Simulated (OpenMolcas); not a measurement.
Multiconfigurational calculation for Re⁴⁺

Re⁴⁺. Computed at this level: state-averaged MS-CASPT2, IPEA shift 0.25, imaginary shift 0.1 hartree, closed shells 5s 5p correlated, active space 3 electrons in the shell 5d, basis ANO-RCC-VDZP, DKH2 scalar Hamiltonian, spin-orbit coupling by RASSI with atomic mean-field integrals (OpenMolcas).

**Log (extracts)**
```
--- CASPT2 ---
Orbital specifications:
      -----------------------

      Symmetry species                           1   2
                                                ag  au
      Frozen orbitals                           14  16
      Inactive orbitals                          1   3
      Active orbitals                            5   0
      Secondary orbitals                        16  13
      Deleted orbitals                           0   0
      Number of basis functions                 36  32
Type of calculation                        MS-CASPT2
      Fock operator                              state-specific
      IPEA shift                                 0.25
      Real shift                                 0.00
      Imaginary shift                            0.10
      The input orbitals will be transformed to quasi-canonical
Reference energy:      -16673.3394938662
      E2 (Non-variational):      -0.1741169527
      Shift correction:          -0.0000561599
      E2 (Variational):          -0.1741731126
      Total energy:          -16673.5136669788
      Residual norm:              0.0000000485
      Reference weight:           0.97129
      Contributions to the CASPT2 correlation energy
      Active & Virtual Only:         -0.0090406302
      One Inactive Excited:          -0.0746055242
      Two Inactive Excited:          -0.0904707982
Reference energy:      -16673.3394938662
      E2 (Non-variational):      -0.1740805361
      Shift correction:          -0.0000560957
      E2 (Variational):          -0.1741366318
      Total energy:          -16673.5136304980
      Residual norm:              0.0000000483
      Reference weight:           0.97131
      Contributions to the CASPT2 correlation energy
      Active & Virtual Only:         -0.0090307611
      One Inactive Excited:          -0.0745911832
      Two Inactive Excited:          -0.0904585919
::    CASPT2 Root  1     Total energy: -16673.51366698
::    CASPT2 Root  2     Total energy: -16673.51363050
::    CASPT2 Root  3     Total energy: -16673.51242247
::    CASPT2 Root  4     Total energy: -16673.51324152
::    CASPT2 Root  5     Total energy: -16673.51353883
::    CASPT2 Root  6     Total energy: -16673.51297551
::    CASPT2 Root  7     Total energy: -16673.51382651
::    CASPT2 Root  8     Total energy: -16673.46312089
::    CASPT2 Root  9     Total energy: -16673.46312088
::    CASPT2 Root 10     Total energy: -16673.46312089
::    MS-CASPT2 Root  1     Total energy: -16673.51422788
::    MS-CASPT2 Root  2     Total energy: -16673.51377766
::    MS-CASPT2 Root  3     Total energy: -16673.51353689
::    MS-CASPT2 Root  4     Total energy: -16673.51340120
::    MS-CASPT2 Root  5     Total energy: -16673.51318734
::    MS-CASPT2 Root  6     Total energy: -16673.51281456
::    MS-CASPT2 Root  7     Total energy: -16673.51237559
::    MS-CASPT2 Root  8     Total energy: -16673.46311909
::    MS-CASPT2 Root  9     Total energy: -16673.46311543
::    MS-CASPT2 Root 10     Total energy: -16673.46310933
--- CASPT2 ---
Orbital specifications:
      -----------------------

      Symmetry species                           1   2
                                                ag  au
      Frozen orbitals                           14  16
      Inactive orbitals                          1   3
      Active orbitals                            5   0
      Secondary orbitals                        16  13
      Deleted orbitals                           0   0
      Number of basis functions                 36  32
Type of calculation                        MS-CASPT2
      Fock operator                              state-specific
      IPEA shift                                 0.25
      Real shift                                 0.00
      Imaginary shift                            0.10
      The input orbitals will be transformed to quasi-canonical
Reference energy:      -16673.2781044137
      E2 (Non-variational):      -0.1792938160
      Shift correction:          -0.0001263802
      E2 (Variational):          -0.1794201962
      Total energy:          -16673.4575246099
      Residual norm:              0.0000001894
      Reference weight:           0.96768
      Contributions to the CASPT2 correlation energy
      Active & Virtual Only:         -0.0123832722
      One Inactive Excited:          -0.0754674827
      Two Inactive Excited:          -0.0914430611
Reference energy:      -16673.2781044137
      E2 (Non-variational):      -0.1793777749
      Shift correction:          -0.0001416616
      E2 (Variational):          -0.1795194365
      Total energy:          -16673.4576238502
      Residual norm:              0.0000001730
      Reference weight:           0.96728
      Contributions to the CASPT2 correlation energy
      Active & Virtual Only:         -0.0124855697
      One Inactive Excited:          -0.0754527921
      Two Inactive Excited:          -0.0914394131
::    CASPT2 Root  1     Total energy: -16673.45752461
::    CASPT2 Root  2     Total energy: -16673.45762385
::    CASPT2 Root  3     Total energy: -16673.45757125
::    CASPT2 Root  4     Total energy: -16673.45761643
::    CASPT2 Root  5     Total energy: -16673.45748334
::    CASPT2 Root  6     Total energy: -16673.45762900
::    CASPT2 Root  7     Total energy: -16673.45764303
::    CASPT2 Root  8     Total energy: -16673.45791156
::    CASPT2 Root  9     Total energy: -16673.45757191
::    CASPT2 Root 10     Total energy: -16673.43639280
::    CASPT2 Root 11     Total energy: -16673.43650256
::    CASPT2 Root 12     Total energy: -16673.43898539
::    CASPT2 Root 13     Total energy: -16673.43890962
::    CASPT2 Root 14     Total energy: -16673.43850144
::    CASPT2 Root 15     Total energy: -16673.44287158
::    CASPT2 Root 16     Total energy: -16673.44150767
::    CASPT2 Root 17     Total energy: -16673.44027142
::    CASPT2 Root 18     Total energy: -16673.43813574
::    CASPT2 Root 19     Total energy: -16673.44652931
::    CASPT2 Root 20     Total energy: -16673.43667753
::    CASPT2 Root 21     Total energy: -16673.43676686
::    CASPT2 Root 22     Total energy: -16673.43657665
::    CASPT2 Root 23     Total energy: -16673.43628611
::    CASPT2 Root 24     Total energy: -16673.43694679
::    CASPT2 Root 25     Total energy: -16673.43697201
::    CASPT2 Root 26     Total energy: -16673.43699614
::    CASPT2 Root 27     Total energy: -16673.43702267
::    CASPT2 Root 28     Total energy: -16673.43733030
::    CASPT2 Root 29     Total energy: -16673.39053846
::    CASPT2 Root 30     Total energy: -16673.39036161
```

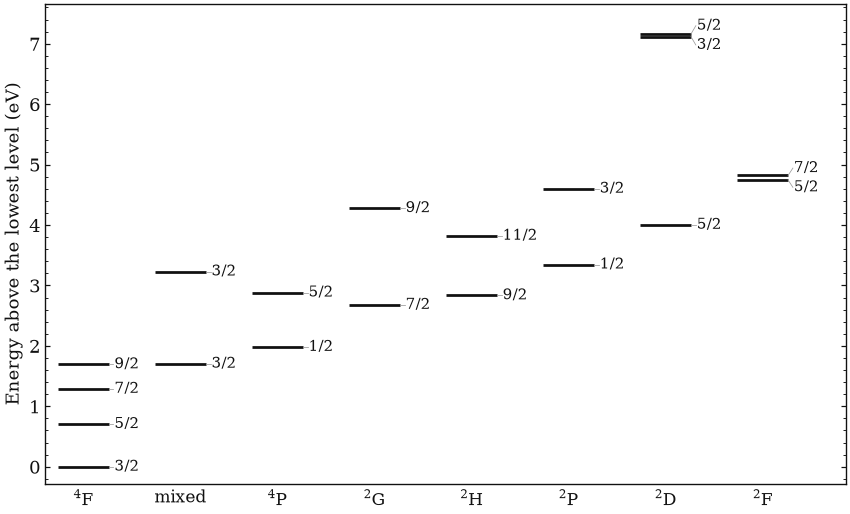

*Level diagram of Re⁴⁺ (rhenium, Z = 75).*

The lowest level is 5d³ ⁴F₃/₂. The first excited level, 5d³ ⁴F₅/₂, lies at 0.706 eV. The ground term spreads over 1.69 eV in the order J = 3/2, 5/2, 7/2, 9/2, a normal multiplet. All levels drawn have even parity, so no electric dipole line joins them. The leading LS term holds 76 % of a level on average, 83 % of the ground level. The ground level has g = 0.482. Spin-orbit coupling puts the ground level 1.48 eV below the lowest spin-free term.

| Configuration | Level | E (eV) | LS purity (%) |
| --- | --- | --- | --- |
| 5d³ | ⁴F₃/₂ | 0 | 83 |
| 5d³ | ⁴F₅/₂ | 0.7059 | 95 |
| 5d³ | ⁴F₇/₂ | 1.289 | 87 |
| 5d³ | ⁴F₉/₂ | 1.695 | 63 |
| 5d³ | J = 3/2 (even, mixed) | 1.704 | 46 |
| 5d³ | ⁴P₁/₂ | 1.983 | 68 |
| 5d³ | ²G₇/₂ | 2.679 | 85 |
| 5d³ | ²H₉/₂ | 2.836 | 56 |
| 5d³ | ⁴P₅/₂ | 2.882 | 89 |
| 5d³ | J = 3/2 (even, mixed) | 3.230 | 45 |
| 5d³ | ²P₁/₂ | 3.346 | 68 |
| 5d³ | ²H₁₁/₂ | 3.822 | 100 |
| 5d³ | ²D₅/₂ | 4.003 | 87 |
| 5d³ | ²G₉/₂ | 4.279 | 55 |
| 5d³ | ²P₃/₂ | 4.600 | 56 |
| 5d³ | ²F₅/₂ | 4.746 | 86 |
| 5d³ | ²F₇/₂ | 4.819 | 95 |
| 5d³ | ²D₃/₂ | 7.116 | 97 |

**Input**
```
&GATEWAY
Coord
1

Re 0.0 0.0 0.0
Basis=ANO-RCC-VDZP
Group=XYZ
NoMove
AngMom=0.0 0.0 0.0
AMFI
&SEWARD
&RASSCF
FileOrb=start.orb
Symmetry=1
Spin=4
nActEl=3 0 0
Inactive=15 19
Ras2=5 0
CIRoot=10 10 1
SDav=10
CIMx=300
Iter=120 100
PrWF=0.3
OrbListing=Nothing
MaxOrb=0
Atom
>>> COPY $Project.JobIph JOB001
&RASSCF
FileOrb=start.orb
Symmetry=1
Spin=2
nActEl=3 0 0
Inactive=15 19
Ras2=5 0
CIRoot=40 40 1
SDav=40
CIMx=300
Iter=120 100
PrWF=0.3
OrbListing=Nothing
MaxOrb=0
Atom
>>> COPY $Project.JobIph JOB002
&RASSI
NrOfJobIphs=2 10 40
1 2 3 4 5 6 7 8 9 10
1 2 3 4 5 6 7 8 9 10 11 12 13 14 15 16 17 18 19 20 21 22 23 24 25 26 27
28 29 30 31 32 33 34 35 36 37 38 39 40
IphNames
JOB001
JOB002
EJob
SpinOrbit
DIPRint=1.0
SOCoupling=1000.0
Subsets=2
MEES
Property=10
'ANGMOM' 1 'ANGMOM' 2 'ANGMOM' 3 'MLTPL  1' 1 'MLTPL  1' 2 'MLTPL  1' 3
'AMFI' 1 'AMFI' 2 'AMFI' 3 'MLTPL  2' 6
SOProperty=3
'ANGMOM' 1 'ANGMOM' 2 'ANGMOM' 3
>>> COPY JOB001 $Project.JobIph
&CASPT2
Multistate=10 1 2 3 4 5 6 7 8 9 10
Frozen=14 16
IPEA=0.25
Imaginary=0.1
MaxIter=60
WThr=0.0 0.3 0.05
PrWF=0.5
NoMix
>>> COPY JOB002 $Project.JobIph
&CASPT2
Multistate=40 1 2 3 4 5 6 7 8 9 10 11 12 13 14 15 16 17 18 19 20 21 22
23 24 25 26 27 28 29 30 31 32 33 34 35 36 37 38 39 40
Frozen=14 16
IPEA=0.25
Imaginary=0.1
MaxIter=60
WThr=0.0 0.3 0.05
PrWF=0.5
NoMix
```

The file start.orb holds starting orbitals from an earlier step. A driver script formed the levels outside the program, from RASSI's spin-orbit matrix and the CASPT2 energies (for multi-state variants, the effective Hamiltonian), averaged over the components of each term or state. The log and the time are those of the CASPT2 step.

Run as:
```bash
OMP_NUM_THREADS=1 MOLCAS_MEM=1689 MOLCAS_PROJECT=a pymolcas a.inp > a.log  # once for each step of the input, in one work folder
```

**Summary**

- outcome: converged; degenerate states are split by up to 407 cm⁻¹
- lowest level: 5d³ ⁴F₃/₂
- first excited level: 5d³ ⁴F₅/₂, 5,693 cm⁻¹ (measured: 4,853)
- energy of the lowest spin-free term: −16673.51333 hartree
- energy of the lowest spin-orbit level: −16673.56760 hartree
- CASPT2 correlation energy: −0.1738 hartree
- largest spread among components of a term: 406.7 cm⁻¹
- lowest reference weight: 0.955
- hardware: 1 thread of Intel Xeon (Granite Rapids), 64 GiB of memory available, shared host
- wall time: 5.4 s

**Remarks**

The components of ⁴F, which symmetry makes degenerate, are split by 407 cm⁻¹ in CASPT2, and those of 5 more by over 50 cm⁻¹. This is an artefact; the levels of such states rest on averages and are uncertain by about as much. To bear in mind: small basis contracted for the neutral atom, rough for a high charge; only configurations of the active space are included.
